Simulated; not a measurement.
## Single-point calculation, with input and output: PdTe

System: PdTe (P6₃/mmc, 4 atoms in the cell).
Method: DFT PBE, scalar-relativistic, plane waves, PAW, spin-polarised.

The structure derives from an entry of the Crystallography Open Database. It belongs to a series of runs on one base structure; here: bands on a fine mesh, Fermi surface. Figures and captions count atoms from 1; the log counts them from 0 in places.

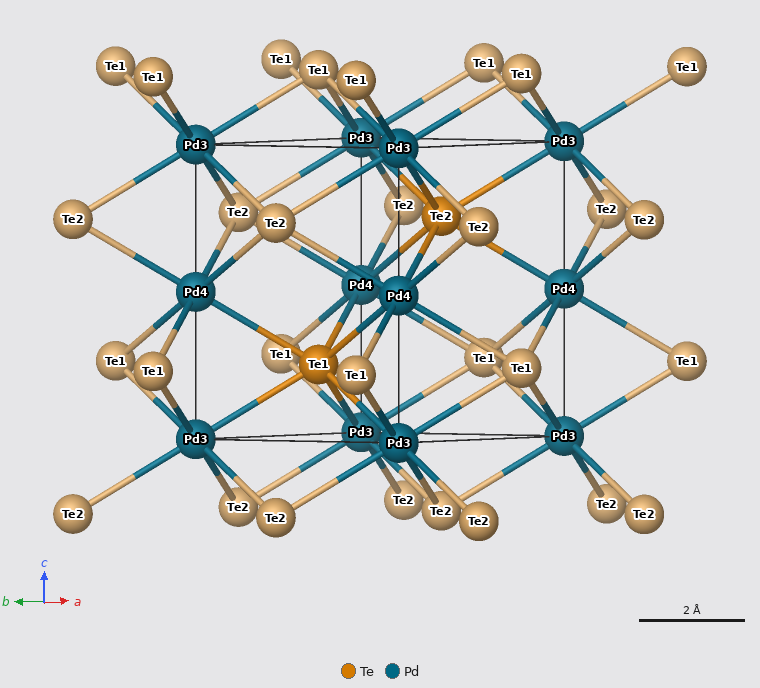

The input geometry (ball-and-stick view of the cell of the calculation, seen at an oblique angle; neighbours outside the cell are drawn fainter; atoms are numbered from 1 in the order of the input). An atom can appear more than once, as a periodic image.

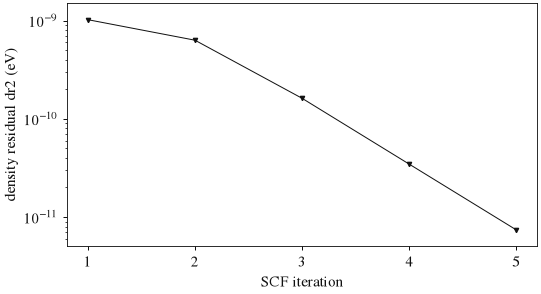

Convergence of the self-consistent field: density residual dr2 against the SCF iteration. The residual falls at every step.

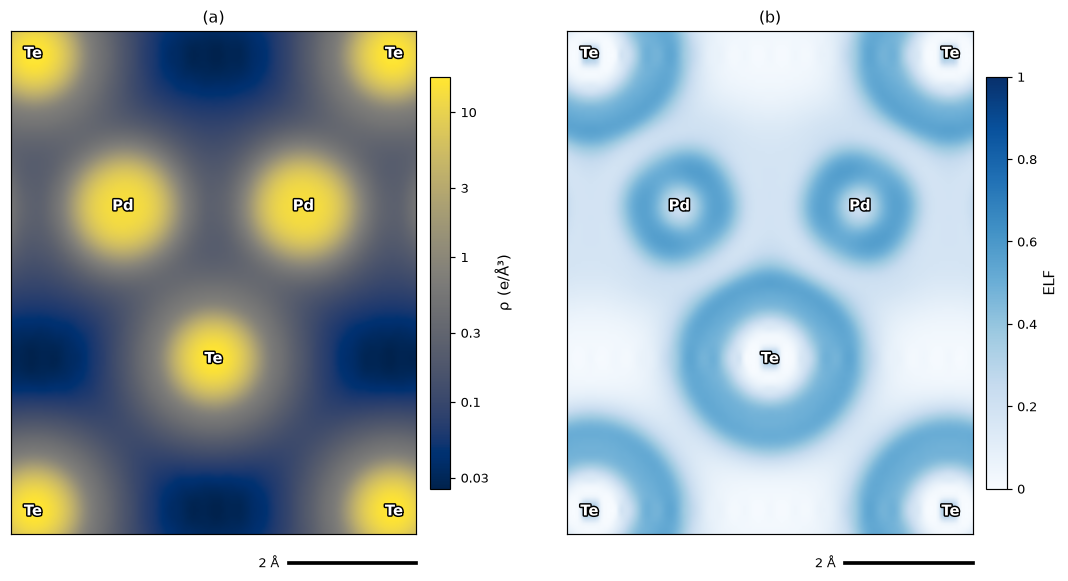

(a) valence charge density (pseudo); (b) electron localisation function on the (110) plane of the conventional cell. The section cuts through Te and Pd sites. Te–Pd (2.79 Å): the density is about 0.35 e/Å³ at the midpoint; the ELF peaks at about 0.55 in the valence shell of Te, 1.1 Å from its nucleus, and drops to about 0.20 between the two atoms. Away from the nuclei the density in this plane falls to 0.03 e/Å³ at its lowest. The strong features right at Pd lie inside the PAW spheres (semicore, d or f shells) and say nothing about bonding. The fields are those of the smooth PAW valence density.

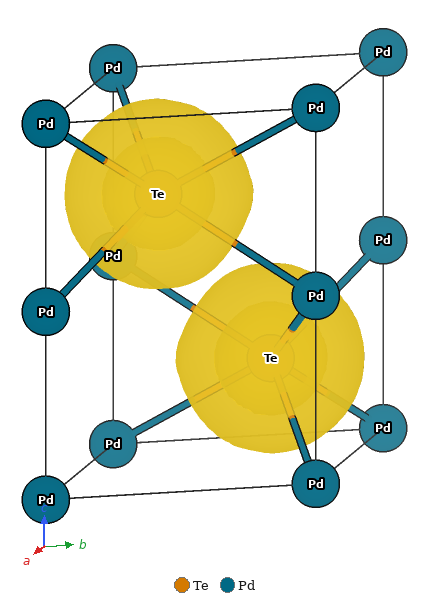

Isosurface of the ELF at 0.45 (yellow), seen slightly off an axis. Only the valence region is drawn (cores and ρ < 0.01 e/Å³ removed). Sticks mark near contacts. The outline is the cell set on symmetry axes. Profiles from the grid: Te–Pd (2.79 Å): the ELF peaks at about 0.55 in the valence shell of Te, 1.1 Å from its nucleus, and drops to about 0.20 between the two atoms.

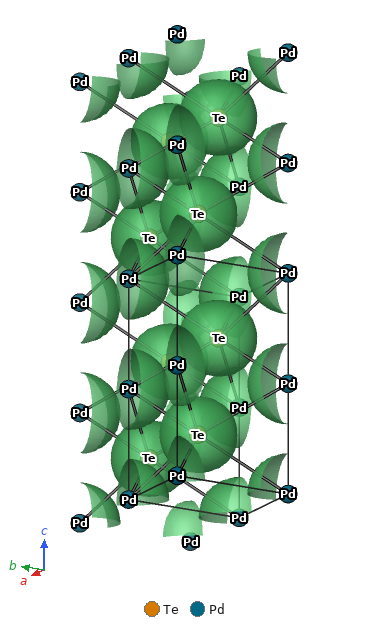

Isosurface of the valence pseudo-density at 0.6 e/Å³ (green), seen at an oblique angle. Sticks mark near contacts. The outline is the cell set on symmetry axes. At this value the density breaks into separate islands; it holds about 80 % of the electrons treated as valence (semicore included). It is pinched off along the Te–Pd (2.79 Å) contacts. On the grid the lowest density along these lines, outside the cores, is 0.35 e/Å³ (Te–Pd, 2.79 Å).

The input that produced these results follows, with the program's output.

## Input
```yaml
crystal:
  lattice:
    - [4.1520974272, 1.0e-10, 0.0]
    - [-2.0760487137, 3.5958218509, 0.0]
    - [0.0, 0.0, 5.6718988984]
  atoms:
    - { symbol: Te, position: [0.3333333333, 0.6666666667, 0.25] }
    - { symbol: Te, position: [0.6666666667, 0.3333333333, 0.75] }
    - { symbol: Pd, position: [0.0, 0.0, 0.0], spin: 0.05 }
    - { symbol: Pd, position: [0.0, 0.0, 0.5], spin: 0.05 }
basis:
  ecutwfc: 420
  ecutrho_ratio: 4
kpoints:
  mp_grid: { grid: [10, 10, 6] }
hamiltonian:
  xc: pbe
scf:
  occupations: { method: gaussian, width: 0.05 }
  lower_state_search: "off"
output:
  forces: true
  stress: true
  eigenvalues: true
  populations: true
  eigenstates:
    nscf_kmesh: { grid: [12, 12, 8] }
    de_dk: true
    e_range: [-2.5, 2.5]
  write_density: true
  write_potential: true
  elf: true
  volumetric_format: npy
magnetization:
  spin_polarized: true
checkpoint:
  read: start.run
  write: ck
  compress: false
  write_wavefunctions: false
  write_every: 100000
```

Command:
```bash
dft run input.yaml --threads 4 --pin off --max-ram 9216MiB --backend cpu --events-out ev --progress --plain --runs-dir out
```

## Output
```
Warning: checkpoint.read: spin seed differs: saved 35faf9ac3621…, current bdc9b799d51d…; the loaded state replaces the seed-built initial guess (but the starting_ns of a DFT+U solve that opens without the state's occupation matrices), so the run may converge into the producing seed's basin, or, where the symmetry group that follows from this deck's starting moments and starting_ns does not hold the saved magnetisation, lose that magnetisation at its first build. Where atoms have moved since the state was saved, this difference can also decide whether moments are moved with them. A self-consistent run of this deck without the state starts from its starting moments and, under a DFT+U term, its starting_ns
Engine: dft, x86_64-unknown-linux-gnu
Pseudopotentials: kind: paw
Pseudopotential: Te, paw, valence charge 16, recommended cutoff 420 eV (normal), Te.paw
Pseudopotential: Pd, paw, valence charge 18, recommended cutoff 420 eV (normal), Pd.paw
Functional definition: PBE
  parameter kappa = 0.804
  parameter beta = 0.06672455060314922
  exchange = pbe_x(kappa = kappa, mu = beta*pi^2/3)
  correlation = pbe_c(beta = beta)
Crystal: 4 atoms, lattice volume = 84.683 Å³
Basis set: ecut = 420 eV, 1645 PW (Γ), exchange–correlation on 60×60×80 points (8 copies of the dense FFT grid, shifted against one another)
Bands: 41, of which v1, the nominal top of the filled ones, is band 34 counted from 1 (33 counted from 0)
Symmetry: 24 space group operations
Space group: P63/mmc (ITA 194), of the structure as read, at distance tolerance 4.4e-5 Å
Magnetic group: BNS 194.263 (UNI 1493), of the structure as read, at distance tolerance 4.4e-5 Å
k-points: 56 of 600
Non-local potential: Te, projectors of the file, l = 0: 2, l = 1: 2, l = 2: 2, l = 3: 2
Non-local potential: Pd, projectors of the file, l = 0: 2, l = 1: 2, l = 2: 2, l = 3: 1
PAW form: soft (Blöchl's): semilocal exchange-correlation on the pseudo side does not see the compensation charge
PAW one-centre angular grid: Te, 590 points (default); XC on 64 Gauss nodes
PAW one-centre angular grid: Pd, 590 points (default); XC on 64 Gauss nodes
Initial density: read from a saved state, or passed on in memory by an earlier SCF of this step, an earlier step, the calling program or the single point that the run made first
Stability of the state it starts from, as read at its close in the collinear treatment: not read negative (Ritz values of 1 − χ₀K, real part plus size of imaginary part, from 0.59 to 0.70, by its mixing steps under the symmetry group of the SCF that read it); its run was given moments
Starting moments: Σ|m| = 0.1 μB on 2 of 4 sites; this step starts from the density that it was given
Initial wavefunctions: pseudopotential atomic-orbital guess
Functional: x = pbe(κ = 0.804, μ = 0.2195149727645171), c = pbe(β = 0.06672455060314922)
iter 1 solved again at ethr=2.02e-8 eV; its pass at ethr=3.10e-3 eV (dr2=1.37e-5 eV) is discarded
SCF iter   1: F=—  HF=-27906.966041 eV  |F-HF|=—  |Δ(HF+E_count)|=         —  Δρ=4.20e-7 (↑4.20e-7 ↓3.88e-7)  dr2=1.02e-9  dr2_m=1.34e-11  M=-0.000 μB ∫|m|=0.000 μB  β_m=0.30  ethr=2.02e-8  ⟨swp⟩=4.1  Hψ=33426  notcnv=0
preconditioner: auto → Kerker (q_TF=auto, 2.630 Å⁻¹)  [metal: Δε(μ)=0.037 eV  Ē_g=8.698 eV  σ=0.050 eV  W_gap=0.36  n_scr=22 (ndim 8)  ℏωp=22.8 eV  f_vac=0.019  D(μ)=4.10/eV (n_scr^D=34)]
spin=Collinear: Kerker preconditioning applied to the charge; magnetization (m = ρ↑ − ρ↓) channel mixes plain (no charge-response kernel on spin).
SCF iter   2: F=—  HF=-27906.966039 eV  |F-HF|=—  |Δ(HF+E_count)|=   1.91e-6  Δρ=3.40e-7 (↑3.40e-7 ↓3.14e-7)  dr2=6.31e-10  dr2_m=9.10e-12  M=-0.000 μB ∫|m|=0.000 μB  β_m=0.65  ethr=1.51e-12  ⟨swp⟩=3.1  Hψ=10216  notcnv=0
SCF iter   3: F=—  HF=-27906.966039 eV  |F-HF|=—  |Δ(HF+E_count)|=  3.20e-10  Δρ=1.84e-7 (↑1.84e-7 ↓1.75e-7)  dr2=1.62e-10  dr2_m=7.60e-13  M=-0.000 μB ∫|m|=0.000 μB  β_m=0.66  ethr=1.00e-12  ⟨swp⟩=2.0  Hψ=5850  notcnv=0
SCF iter   4: F=—  HF=-27906.966039 eV  |F-HF|=—  |Δ(HF+E_count)|=  5.46e-11  Δρ=9.85e-8 (↑9.46e-8 ↓9.85e-8)  dr2=3.47e-11  dr2_m=2.31e-13  M=0.000 μB ∫|m|=0.000 μB  β_m=0.70  ethr=1.00e-12  ⟨swp⟩=1.7  Hψ=4856  notcnv=0
SCF iter   5: F=-27906.966039 eV  HF=-27906.966039 eV  |F-HF|=1.46e-11  |Δ(HF+E_count)|=    0.00e0  Δρ=6.75e-8 (↑5.99e-8 ↓6.75e-8)  dr2=7.44e-12  dr2_m=1.72e-13  M=0.000 μB ∫|m|=0.000 μB  ethr=1.00e-12  ⟨swp⟩=4.5  Hψ=17612  notcnv=0
WARN: the starting moments were not kept: the SCF closed with an absolute magnetisation of 8.9e-7 μB, where they sum to 0.1 μB in size (2 sites). That is at most 0.1 of that sum. Measured as dr2_m measures the in/out step, that magnetisation stands 7.8e-14 eV from none, at or under the dr2_threshold of 1.0e-11 eV: it is no larger than a step whose dr2_m would equal this threshold. The system may hold no moment; this SCF shows only that its start led to no more than that. This SCF took its magnetisation from a saved state (the deck's checkpoint.read, a session's seed or a resume), or from the single point or search that the run made first, and not from the starting moments. Where the run's atoms have moved since that state, how it is taken is a key of its own (checkpoint.density_extrapolation: follow_atoms, where typed, takes the whole of its magnetisation to them with its atoms, but for some exceptions; the density_extrapolation keyword of a session's seed is the same key). To be rid of a resumed run's state, run its deck in a fresh run directory. To be rid of the state of a single point that the run made first, give starting moments in the input or, where a deck that gives them still makes one, type scf.lower_state_search: off. To try another start, run it without that state.
SCF 1 converged in 5 iterations: F = -27906.966039 eV  dr2 = 7.44e-12
  greatest PAW one-centre occupation: 0.999 electrons in one spin orbital (limit 2), on the Pd atom at site 3 (counted from 0), in its partial waves of l = 0
NSCF: frozen V_eff on 95 k-points
SCF converged after 5 iterations
Magnetization: 0.0000 μB (34.0000 up, 34.0000 down)
Absolute magnetization: 0.0000 μB (∫|ρ↑−ρ↓|, with the PAW one-centre terms)
Spin contamination: 0.0000 ħ² per cell (⟨S²⟩ above its minimum at these occupations)
Per-site moments (μB) at R_I (Å): [(9.16541419279826e-8, 1.1488913685716393), (9.165414170439902e-8, 1.1488913685716393), (1.4362031779918156e-7, 1.1488913685716393), (1.4362031747195648e-7, 1.1488913685716393)]
Free energy (F): -27906.966039 eV
Harris-Foulkes:  -27906.966039 eV  (|F-HF|=1.46e-11)
Internal energy: -27906.960910 eV  (E = F + TS)
E sigma→0 (E₀):  -27906.963474 eV
Entropy (-TS):   -0.005129 eV (-1.282 meV/atom)
Fermi energy:    14.975459 eV
--- Per-component energies (eV) ---
  E_band       = -818.739941
  E_kinetic    = 1393.856006
  E_local      = -6527.938807  (includes V_loc(G=0)·N_el)
  E_nonlocal   = -184.639520
  E_hartree    = 3278.022625
  E_xc         = -587.743600
  E_vxc        = -634.097574  (∫ρ·V_xc dr)
  E_paw        = -16827.387302  (= ΣΔE_a)
  E_vpaw       = -1421.965444  (= ΣTr[D̂ρ^β])
  E_aug_tail   = 0.000066  (compensation charges beyond the density's cutoff)
  E_ewald      = -8451.130377
  E_smearing   = -0.005129  (= −TS)
  E_closure    = 0.000000  (closes the sum)
  Σ components = -27906.966039   (vs F -27906.966039, Δ=0.00e0)
--- Forces (eV/Å), atoms counted from 1 ---
  atom   1  Te     0.00000000     0.00000000    -0.00000000
  atom   2  Te    -0.00000000    -0.00000000     0.00000000
  atom   3  Pd    -0.00000000    -0.00000000     0.00000000
  atom   4  Pd    -0.00000000     0.00000000    -0.00000000
  max |Σ_I F_I| component: 2.89e-19 eV/Å
--- Stress (GPa, compression-positive) ---
        4.689369      -0.000000      -0.000000
       -0.000000       4.689369      -0.000000
       -0.000000      -0.000000       4.119491
  P = ⅓ Tr σ = 4.4994 GPa (44.994 kbar)
--- Band table (eV; the first three rows and the last of 112) ---
  k-point 0 ↑: bands = ["-69.6773", "-69.6650", "-35.4881", "-35.4511", "-35.4511", "-35.4355", "-35.4355", "-35.3267", "-22.6097", "-22.6097", "-22.6048", "-22.6044", "-22.6016", "-22.6016", "-22.5997", "-22.5997", "-22.5983", "-22.5983", "1.4891", "3.8676", "8.4489", "9.5352", "9.5352", "10.4925", "11.3001", "11.3001", "11.7519", "11.7519", "12.7991", "12.7991", "13.8860", "13.8860", "14.6962", "15.4494", "16.7598", "16.7598", "17.3562", "18.3498", "20.2151", "20.2151", "23.1123"]
  k-point 1 ↑: bands = ["-69.6764", "-69.6658", "-35.4773", "-35.4501", "-35.4501", "-35.4366", "-35.4366", "-35.3376", "-22.6091", "-22.6091", "-22.6047", "-22.6045", "-22.6019", "-22.6019", "-22.5997", "-22.5997", "-22.5986", "-22.5986", "1.5964", "3.5999", "8.8462", "9.6322", "9.6322", "10.6103", "11.3709", "11.3709", "11.4947", "11.4947", "12.5630", "12.5630", "14.3204", "14.3307", "14.3307", "14.7900", "16.6649", "16.6649", "17.7304", "18.9092", "20.2712", "20.2712", "22.5084"]
  k-point 2 ↑: bands = ["-69.6742", "-69.6680", "-35.4480", "-35.4472", "-35.4472", "-35.4394", "-35.4394", "-35.3673", "-22.6074", "-22.6074", "-22.6047", "-22.6045", "-22.6031", "-22.6031", "-22.5996", "-22.5996", "-22.5992", "-22.5992", "1.9105", "3.0153", "9.7721", "9.9169", "9.9169", "10.8520", "10.9361", "10.9361", "11.5722", "11.5722", "12.2153", "12.2153", "13.5914", "13.6708", "15.1054", "15.1054", "16.3625", "16.3625", "18.5630", "19.6677", "20.4727", "20.4727", "21.5966"]
  k-point 55 ↓: bands = ["-69.6711", "-69.6711", "-35.4449", "-35.4449", "-35.4444", "-35.4444", "-35.4076", "-35.4076", "-22.6077", "-22.6077", "-22.6047", "-22.6047", "-22.6001", "-22.6001", "-22.5994", "-22.5994", "-22.5988", "-22.5988", "3.2291", "3.2291", "9.1599", "9.1599", "9.9671", "9.9671", "10.6763", "10.6763", "11.9091", "11.9091", "12.0702", "12.0702", "12.5978", "12.5978", "13.0906", "13.0906", "16.9707", "16.9707", "20.0730", "20.0730", "20.8303", "20.8303", "23.0436"]
--- Löwdin populations: 4 sites ---
  site symbol       q [e]    m [muB]
     0     Te     16.4028     0.0000
     1     Te     16.4028     0.0000
     2     Pd     17.3447     0.0000
     3     Pd     17.3447     0.0000
  spilling = 0.007428 (of n_electrons = 68.000000)
--- Fermi surface from the table of eigenstates, both spin states counted (twice the sheets' area in a run without spin) ---
  How far the three rows differ hints at the mesh's error and does not bound it.
  reading                E - E_F (eV)   area (Å⁻²)  resistivity times mean free path along x, y, z (Ω·m²), under one mean free path over the surface
  by tetrahedra                0.0661       23.932  1.4890e-15  1.4890e-15  9.9481e-16
  by the states' slopes       -0.0113       28.938  1.3705e-15  1.3705e-15  7.2443e-16
  on every second point        0.0919       14.293  2.2508e-15  2.2508e-15  1.9455e-15
```

## Summary

```json
{"quantity": "outcome", "value": "converged"}
{"quantity": "space group (tolerance 0.01 Å)", "value": "P6₃/mmc (194)"}
{"quantity": "electrons treated", "value": "68"}
{"quantity": "free energy", "value": "−27906.9660 eV"}
{"quantity": "Fermi energy", "value": "14.975 eV"}
{"quantity": "gap on the k-point mesh", "value": "none (metallic)"}
{"quantity": "net moment of the cell", "value": "0.00 μB"}
{"quantity": "integrated absolute moment", "value": "0.00 μB"}
{"quantity": "pressure", "value": "4.50 GPa"}
{"quantity": "largest force (length of the vector)", "value": "under 0.001 eV/Å"}
{"quantity": "hardware", "value": "4 threads of AMD EPYC (Zen 5), 160 GiB of memory available, shared host"}
{"quantity": "wall time", "value": "4 s (CPU time 14 s)"}
{"quantity": "peak memory", "value": "0.78 GiB"}
```

## Notes

The program warns: some starting moments were not kept; the state was not tested for a lower one.
